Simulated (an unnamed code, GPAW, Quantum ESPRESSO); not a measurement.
# Bands by layer and vacuum level of monolayer HgIBr, part 6 of 9

How far below the vacuum do the levels of monolayer HgIBr lie, and where along the normal do they sit? Spin–orbit coupling is left out of the bands unless a step names it.

unnamed code, Quantum ESPRESSO 7.5 and GPAW 26.7.0; DFT, LDA, plane-wave PAW, default files, scalar-relativistic (the session's first sound run).

So far. Step 4 (Layer-resolved bands, DOS and potential): The largest force component on a free atom is 0.070 eV/Å. The relaxation held a dispersion term that this run leaves out, so the two needn't agree; the term doesn't enter the levels.

## Step 8: Quantum ESPRESSO: bands

Level of this step: DFT, LDA, plane waves, ultrasoft GBRV pseudopotentials, scalar-relativistic (Quantum ESPRESSO).

The bands are solved at chosen points on the fixed potential, and their plane-wave coefficients give each state's share by layer.

Input file bands.in:

```
&control
  calculation = 'bands'
  prefix = 'pes'
  outdir = './tmp'
  pseudo_dir = './pp'
  verbosity = 'high'
  tefield = .true.
  dipfield = .true.
/
&system
  ibrav = 0
  nat = 3
  ntyp = 3
  ecutwfc = 40.0
  ecutrho = 200.0
  occupations = 'smearing'
  nbnd = 21
  smearing = 'fd'
  degauss = 0.00147
  edir = 3
  emaxpos = 0.98
  eopreg = 0.04
  eamp = 0.0
/
&electrons
  conv_thr = 3e-09
  mixing_beta = 0.3
  electron_maxstep = 120
  mixing_mode = 'local-TF'
  diago_full_acc = .true.
/
ATOMIC_SPECIES
I 126.9045 i_lda_v1.uspp.F.UPF
Hg 200.5920 hg_lda_v1.uspp.F.UPF
Br 79.9040 br_lda_v1.4.uspp.F.UPF
CELL_PARAMETERS angstrom
 4.363001512 0.000000000 0.000000000
 1.456548428 4.112693627 0.000000000
 0.000000000 0.000000000 18.400934290
ATOMIC_POSITIONS crystal
I 0.125509287 0.125509287 0.581454047
Hg 0.829050891 0.829050891 0.496984154
Br 0.548831023 0.548831023 0.418563037
K_POINTS crystal
46
 0.50000000 0.00000000 0.00000000 1
 0.45833333 0.00000000 0.00000000 1
 0.41666667 0.00000000 0.00000000 1
 0.37500000 0.00000000 0.00000000 1
 0.33333333 0.00000000 0.00000000 1
 0.29166667 0.00000000 0.00000000 1
 ! [... 38 more points ...]
 0.05000000 -0.05000000 0.00000000 1
 0.02500000 -0.02500000 0.00000000 1
```

On the command line:

```sh
$ OMP_NUM_THREADS=1 mpirun -n 8 pw.x -nk 8 -in bands.in > bands.out
```

Log:

```text
[banner, memory and clock lines left out]
Program PWSCF v.7.5 starts

          URL

     Presently no symmetry can be used with electric field

     Atomic positions and unit cell read from directory:
     ./tmp/pes.save/

     G-vector sticks info

     bravais-lattice index     =            0
     lattice parameter (alat)  =       8.2449  a.u.
     unit-cell volume          =    2228.1694 (a.u.)^3
     number of atoms/cell      =            3
     number of atomic types    =            3
     number of electrons       =        26.00
     number of Kohn-Sham states=           21
     kinetic-energy cutoff     =      40.0000  Ry
     charge density cutoff     =     200.0000  Ry
     Exchange-correlation=  SLA  PZ   NOGX NOGC
                           (   1   1   0   0   0   0   0)

     celldm(1)=   8.244878  celldm(2)=   0.000000  celldm(3)=   0.000000
     celldm(4)=   0.000000  celldm(5)=   0.000000  celldm(6)=   0.000000

     crystal axes: (cart. coord. in units of alat)
               a(1) = (   1.000000   0.000000   0.000000 )
               a(2) = (   0.333841   0.942629   0.000000 )
               a(3) = (   0.000000   0.000000   4.217494 )

     reciprocal axes: (cart. coord. in units 2 pi/alat)
               b(1) = (  1.000000 -0.354159  0.000000 )
               b(2) = (  0.000000  1.060862  0.000000 )
               b(3) = (  0.000000  0.000000  0.237108 )

     PseudoPot. # 1 for I  read from file:
     ./pp/i_lda_v1.uspp.F.UPF
     Pseudo is Ultrasoft + core correction, Zval =  7.0
     Generated by new atomic code, or converted to UPF format
     Using radial grid of  893 points,  6 beta functions with:
                l(1) =   0
                l(2) =   0
                l(3) =   1
                l(4) =   1
                l(5) =   2
                l(6) =   2
     Q(r) pseudized with  8 coefficients,  rinner =    1.500   1.500   1.500
                                                       1.500   1.500

     PseudoPot. # 2 for Hg read from file:
     ./pp/hg_lda_v1.uspp.F.UPF
     Pseudo is Ultrasoft + core correction, Zval = 12.0
     Generated by new atomic code, or converted to UPF format
     Using radial grid of  985 points,  6 beta functions with:
                l(1) =   0
                l(2) =   0
                l(3) =   1
                l(4) =   1
                l(5) =   2
                l(6) =   2
     Q(r) pseudized with  8 coefficients,  rinner =    2.000   2.000   2.000
                                                       2.000   2.000

     PseudoPot. # 3 for Br read from file:
     ./pp/br_lda_v1.4.uspp.F.UPF
     Pseudo is Ultrasoft + core correction, Zval =  7.0
     Generated by new atomic code, or converted to UPF format
     Using radial grid of  879 points,  6 beta functions with:
                l(1) =   0
                l(2) =   0
                l(3) =   1
                l(4) =   1
                l(5) =   2
                l(6) =   2
     Q(r) pseudized with  8 coefficients,  rinner =    1.100   1.100   1.100
                                                       1.100   1.100

     atomic species   valence    mass     pseudopotential
     I                 7.00   126.90450     I ( 1.00)
     Hg               12.00   200.59200     Hg( 1.00)
     Br                7.00    79.90400     Br( 1.00)

     No symmetry found

                                    s                        frac. trans.

      isym =  1     identity

 cryst.   s( 1) = (     1          0          0      )
                  (     0          1          0      )
                  (     0          0          1      )

 cart.    s( 1) = (  1.0000000 -0.0000000  0.0000000 )
                  (  0.0000000  1.0000000  0.0000000 )
                  (  0.0000000  0.0000000  1.0000000 )

   Cartesian axes

     site n.     atom                  positions (alat units)
         1        I      tau(   1) = (   0.1674094   0.1183087   2.4522792  )
         2        Hg     tau(   2) = (   1.1058220   0.7814878   2.0960279  )
         3        Br     tau(   3) = (   0.7320533   0.5173443   1.7652872  )

   Crystallographic axes

     site n.     atom                  positions (cryst. coord.)
         1        I      tau(   1) = (  0.1255093  0.1255093  0.5814540  )
         2        Hg     tau(   2) = (  0.8290509  0.8290509  0.4969842  )
         3        Br     tau(   3) = (  0.5488310  0.5488310  0.4185630  )

     number of k points=    46  Fermi-Dirac smearing, width (Ry)=  0.0015
                       cart. coord. in units 2pi/alat
        k(    1) = (   0.5000000  -0.1770796   0.0000000), wk =   0.0434783
        k(    2) = (   0.4583333  -0.1623230   0.0000000), wk =   0.0434783
        k(    3) = (   0.4166667  -0.1475663   0.0000000), wk =   0.0434783
        k(    4) = (   0.3750000  -0.1328097   0.0000000), wk =   0.0434783
        k(    5) = (   0.3333333  -0.1180531   0.0000000), wk =   0.0434783
        k(    6) = (   0.2916667  -0.1032964   0.0000000), wk =   0.0434783
        k(    7) = (   0.2500000  -0.0885398   0.0000000), wk =   0.0434783
        k(    8) = (   0.2083333  -0.0737832   0.0000000), wk =   0.0434783
        k(    9) = (   0.1666667  -0.0590265   0.0000000), wk =   0.0434783
        k(   10) = (   0.1250000  -0.0442699   0.0000000), wk =   0.0434783
        k(   11) = (   0.0833333  -0.0295133   0.0000000), wk =   0.0434783
        k(   12) = (   0.0416667  -0.0147566   0.0000000), wk =   0.0434783
        k(   13) = (   0.0000000   0.0000000   0.0000000), wk =   0.0434783
        k(   14) = (   0.0357143   0.0252394   0.0000000), wk =   0.0434783
        k(   15) = (   0.0714286   0.0504788   0.0000000), wk =   0.0434783
        k(   16) = (   0.1071429   0.0757182   0.0000000), wk =   0.0434783
[...]
cryst. coord.
[...]
k(   39) = (   0.2000000  -0.2000000   0.0000000), wk =   0.0434783
        k(   40) = (   0.1750000  -0.1750000   0.0000000), wk =   0.0434783
        k(   41) = (   0.1500000  -0.1500000   0.0000000), wk =   0.0434783
        k(   42) = (   0.1250000  -0.1250000   0.0000000), wk =   0.0434783
        k(   43) = (   0.1000000  -0.1000000   0.0000000), wk =   0.0434783
        k(   44) = (   0.0750000  -0.0750000   0.0000000), wk =   0.0434783
        k(   45) = (   0.0500000  -0.0500000   0.0000000), wk =   0.0434783
        k(   46) = (   0.0250000  -0.0250000   0.0000000), wk =   0.0434783

     Dense  grid:   106595 G-vectors     FFT dimensions: (  40,  40, 160)

     Smooth grid:    76201 G-vectors     FFT dimensions: (  36,  36, 144)

     Check: negative core charge=   -0.000001

     The potential is recalculated from file :
     ./tmp/pes.save/charge-density

     negative rho (up, down):  9.889E-05 0.000E+00

     Adding external electric field

     Computed dipole along edir(3) :
        Elec. dipole         -0.0076 Ry au,         -0.0193 Debye
        Ion. dipole          -0.0071 Ry au,         -0.0180 Debye
        Dipole                0.0948 Ry au,          0.2411 Debye
        Dipole field          0.0005 Ry au,

        Potential amp.       -0.0357 Ry
        Total length         33.3818 bohr

     Starting wfcs are   17 randomized atomic wfcs +    4 random wfcs

     Band Structure Calculation
     Davidson diagonalization with overlap

     Computing kpt #:     1  of     6 on this pool

     Computing kpt #:     2  of     6 on this pool

     Computing kpt #:     3  of     6 on this pool

     Computing kpt #:     4  of     6 on this pool

     Computing kpt #:     5  of     6 on this pool

     Computing kpt #:     6  of     6 on this pool

     ethr =  1.15E-11,  avg # of iterations = 71.1

     End of band structure calculation

          k = 0.5000-0.1771 0.0000 (  9488 PWs)   bands (ev):

   -17.3340 -15.2774  -9.9815  -9.5827  -9.3508  -8.9393  -8.9087  -7.5183
    -6.1298  -5.6898  -4.3869  -3.9962  -3.6537  -0.9753   1.2222   3.0623
     3.7920   4.2460   4.5428   4.6493   4.9847

          k = 0.4583-0.1623 0.0000 (  9498 PWs)   bands (ev):

   -17.3359 -15.2799  -9.9827  -9.5819  -9.3526  -8.9407  -8.9146  -7.5095
    -6.0990  -5.6844  -4.3870  -3.9988  -3.6560  -0.9663   1.2200   3.0198
     3.7675   4.2235   4.4737   4.6150   4.9386

          k = 0.4167-0.1476 0.0000 (  9504 PWs)   bands (ev):

   -17.3414 -15.2873  -9.9866  -9.5795  -9.3583  -8.9480  -8.9273  -7.4833
    -6.0090  -5.6682  -4.3868  -4.0069  -3.6625  -0.9409   1.2122   2.9047
     3.6853   4.1107   4.3888   4.5429   4.8240

          k = 0.3750-0.1328 0.0000 (  9509 PWs)   bands (ev):

   -17.3503 -15.2989  -9.9939  -9.5760  -9.3683  -8.9686  -8.9347  -7.4398
    -5.8667  -5.6411  -4.3849  -4.0210  -3.6723  -0.9042   1.1963   2.7423
     3.5395   3.9241   4.2676   4.5223   4.8031

          k = 0.3333-0.1181 0.0000 (  9519 PWs)   bands (ev):

   -17.3619 -15.3136 -10.0047  -9.5720  -9.3835  -8.9951  -8.9380  -7.3805
    -5.6858  -5.5990  -4.3795  -4.0414  -3.6839  -0.8652   1.1700   2.5541
     3.3484   3.7126   4.1182   4.5230   4.8422

          k = 0.2917-0.1033 0.0000 (  9501 PWs)   bands (ev):

   -17.3754 -15.3302 -10.0189  -9.5682  -9.4043  -9.0192  -8.9403  -7.3083
    -5.5713  -5.4484  -4.3685  -4.0675  -3.6955  -0.8371   1.1347   2.3527
     3.1367   3.5025   3.9591   4.5335   4.8035

          k = 0.2500-0.0885 0.0000 (  9524 PWs)   bands (ev):

   -17.3900 -15.3475 -10.0357  -9.5650  -9.4297  -9.0374  -8.9421  -7.2280
    -5.5154  -5.2106  -4.3491  -4.0973  -3.7060  -0.8347   1.0939   2.1436
     2.9231   3.3097   3.8015   4.5515   4.6892

          k = 0.2083-0.0738 0.0000 (  9545 PWs)   bands (ev):

   -17.4046 -15.3643 -10.0534  -9.5632  -9.4574  -9.0492  -8.9433  -7.1459
    -5.4571  -4.9641  -4.3180  -4.1275  -3.7146  -0.8684   1.0466   1.9329
     2.7268   3.1441   3.6586   4.5052   4.6661

          k = 0.1667-0.0590 0.0000 (  9565 PWs)   bands (ev):

[...]
2.5673   3.0120   3.5439   4.4108   4.7346

          k = 0.1250-0.0443 0.0000 (  9534 PWs)   bands (ev):

[...]
2.4555   2.9160   3.4653   4.3426   4.8008

          k = 0.0833-0.0295 0.0000 (  9540 PWs)   bands (ev):

[...]
2.3881   2.8540   3.4217   4.3101   4.8524

          k = 0.0417-0.0148 0.0000 (  9525 PWs)   bands (ev):

[...]
2.3539   2.8205   3.4038   4.3047   4.9210

          k = 0.0000 0.0000 0.0000 (  9539 PWs)   bands (ev):

[...]
2.3436   2.8100   3.3996   4.3067   5.0113

          k = 0.0357 0.0252 0.0000 (  9529 PWs)   bands (ev):

[...]
2.3426   2.8173   3.3697   4.3022   4.8486

          k = 0.0714 0.0505 0.0000 (  9537 PWs)   bands (ev):

[...]
2.3366   2.8392   3.3059   4.3021   4.7589

          k = 0.1071 0.0757 0.0000 (  9547 PWs)   bands (ev):

[...]
2.3245   2.8794   3.2670   4.3242   4.7329

          k = 0.1429 0.1010 0.0000 (  9521 PWs)   bands (ev):

[...]
k = 0.1786 0.1262 0.0000 (  9509 PWs)   bands (ev):

[...]
k = 0.2143 0.1514 0.0000 (  9521 PWs)   bands (ev):

[...]
k = 0.2500 0.1767 0.0000 (  9526 PWs)   bands (ev):

[...]
k = 0.2857 0.2019 0.0000 (  9502 PWs)   bands (ev):

[...]
k = 0.3214 0.2272 0.0000 (  9518 PWs)   bands (ev):

[...]
k = 0.3571 0.2524 0.0000 (  9512 PWs)   bands (ev):

[...]
k = 0.3929 0.2776 0.0000 (  9520 PWs)   bands (ev):

[...]
k = 0.4286 0.3029 0.0000 (  9536 PWs)   bands (ev):

[...]
k = 0.4643 0.3281 0.0000 (  9556 PWs)   bands (ev):

[...]
k = 0.5000 0.3534 0.0000 (  9588 PWs)   bands (ev):

[...]
k = 0.4750-0.6721 0.0000 (  9560 PWs)   bands (ev):

[...]
k = 0.4500-0.6368 0.0000 (  9536 PWs)   bands (ev):

[...]
k = 0.4250-0.6014 0.0000 (  9534 PWs)   bands (ev):

[...]
k = 0.4000-0.5660 0.0000 (  9524 PWs)   bands (ev):

[...]
k = 0.2000-0.2830 0.0000 (  9521 PWs)   bands (ev):

[...]
2.8424   3.5490   4.1604   4.3412   4.8589

          k = 0.1750-0.2476 0.0000 (  9539 PWs)   bands (ev):

[...]
2.7503   3.3736   4.0451   4.2835   4.7620

          k = 0.1500-0.2123 0.0000 (  9543 PWs)   bands (ev):

[...]
2.6811   3.2182   3.9237   4.2591   4.7159

          k = 0.1250-0.1769 0.0000 (  9535 PWs)   bands (ev):

[...]
2.6086   3.0893   3.7993   4.2616   4.7246

          k = 0.1000-0.1415 0.0000 (  9541 PWs)   bands (ev):

   -17.4223 -15.3811 -10.0805  -9.5562  -9.5090  -9.0462  -8.9354  -7.0608
    -5.3909  -4.5861  -4.3368  -4.1670  -3.8044  -0.9368   1.2281   1.5495
     2.5325   2.9870   3.6783   4.2755   4.7859

          k = 0.0750-0.1061 0.0000 (  9547 PWs)   bands (ev):

   -17.4325 -15.3932 -10.0921  -9.5658  -9.5168  -9.0528  -8.9387  -6.9972
    -5.3347  -4.5029  -4.2190  -4.1608  -3.7530  -1.0404   0.9636   1.4857
     2.4599   2.9094   3.5687   4.2894   4.8817

          k = 0.0500-0.0708 0.0000 (  9543 PWs)   bands (ev):

   -17.4401 -15.4021 -10.1005  -9.5730  -9.5225  -9.0577  -8.9414  -6.9496
    -5.2924  -4.4277  -4.2301  -4.0407  -3.7277  -1.1268   0.7527   1.4569
     2.3991   2.8544   3.4794   4.2994   4.9743

          k = 0.0250-0.0354 0.0000 (  9525 PWs)   bands (ev):

   -17.4448 -15.4076 -10.1056  -9.5774  -9.5261  -9.0606  -8.9432  -6.9203
    -5.2663  -4.3628  -4.2630  -3.9290  -3.7341  -1.1840   0.6171   1.4475
     2.3582   2.8212   3.4204   4.3050   5.0178

     XML data file, pseudopotentials, collected wavefunctions

```

Hardware: 8 MPI ranks of Arm Neoverse V2, shared host.

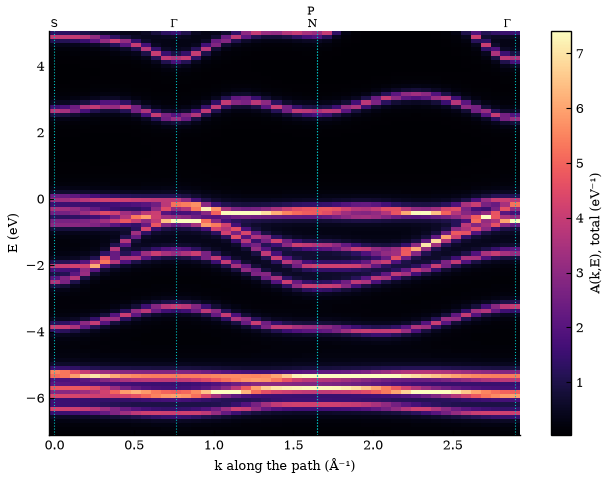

A(k,E), total over k along the path and E. Zero: valence-band maximum.

Peaks of A(k,E) at the labelled points: for each region the eleven nearest the zero at most, each over 6 % of that point's highest, and the highest may be left out; weight and spread sum the levels within three half widths or 0.3 eV, so near peaks share levels. Peaks of the spectral function, the first 40 of 165 rows:

| point | weight on | E (eV) | A (1/eV) | weight near the peak | rms spread of levels (eV) |
| --- | --- | --- | --- | --- | --- |
| S | total | -5.92 | 4.637 | 2 | 0.116 |
| S | total | -5.7 | 4.752 | 2 | 0.116 |
| S | total | -5.28 | 7.874 | 2 | 0.015 |
| S | total | -3.86 | 4.017 | 1 | 0 |
| S | total | -2.48 | 4.15 | 1 | 0 |
| S | total | -2.04 | 4.155 | 1 | 0 |
| S | total | -0.74 | 4.206 | 1 | 0 |
| S | total | -0.34 | 4.354 | 1 | 0 |
| S | total | 0 | 4.244 | 1 | 0 |
| S | total | 2.68 | 3.985 | 1 | 0 |
| S | total | 4.88 | 3.96 | 1 | 0 |
| S | top | -5.92 | 0.161 | 0.073 | 0.114 |
| S | top | -5.7 | 0.2 | 0.073 | 0.114 |
| S | top | -5.28 | 0.211 | 0.052 | 0.015 |
| S | top | -3.86 | 0.724 | 0.181 | 0 |
| S | top | -2.48 | 1.053 | 0.254 | 0 |
| S | top | -2.04 | 1.099 | 0.266 | 0 |
| S | top | -0.74 | 0.577 | 0.123 | 0 |
| S | top | -0.34 | 1.591 | 0.37 | 0 |
| S | top | 0 | 1.965 | 0.473 | 0 |
| S | top | 2.68 | 1.136 | 0.285 | 0 |
| S | top | 4.88 | 1.029 | 0.26 | 0 |
| S | middle | -5.92 | 3.839 | 1.618 | 0.116 |
| S | middle | -5.7 | 3.725 | 1.618 | 0.116 |
| S | middle | -5.28 | 6.781 | 1.729 | 0.015 |
| S | middle | -3.86 | 2.048 | 0.508 | 0 |
| S | middle | -2.48 | 1.035 | 0.246 | 0 |
| S | middle | -2.04 | 1.186 | 0.286 | 0 |
| S | middle | -0.74 | 0.852 | 0.199 | 0 |
| S | middle | -0.34 | 1.161 | 0.274 | 0 |
| S | middle | 0 | 0.704 | 0.159 | 0 |
| S | middle | 2.68 | 1.367 | 0.343 | 0 |
| S | middle | 4.88 | 1.532 | 0.387 | 0 |
| S | bottom | -5.94 | 0.212 | 0.091 | 0.116 |
| S | bottom | -5.7 | 0.232 | 0.091 | 0.116 |
| S | bottom | -5.28 | 0.193 | 0.046 | 0.015 |
| S | bottom | -3.86 | 0.598 | 0.149 | 0 |
| S | bottom | -2.48 | 1.331 | 0.323 | 0 |
| S | bottom | -2.04 | 1.258 | 0.303 | 0 |
| S | bottom | -0.74 | 2.074 | 0.51 | 0 |

Levels are drawn here with a half width of 0.08 eV, so heights of A(k,E) don't compare between steps with other widths.

(Continued in part 7 of 9.)

[Logs are printed without paths, hosts, clocks, repeated set-up lines and the standing remarks that a program may print on its own settings, such as how far it seeks lower states.]

[Hosts, paths, dates, database ids (printed as entryN), source tags and the programs' standing remarks are cut or masked in the printed files.]

[Maps of the electrostatic potential energy from the unnamed code leave out the sawtooth potential of an applied field or a dipole correction, so their vacuum need not be flat; work functions include it.]
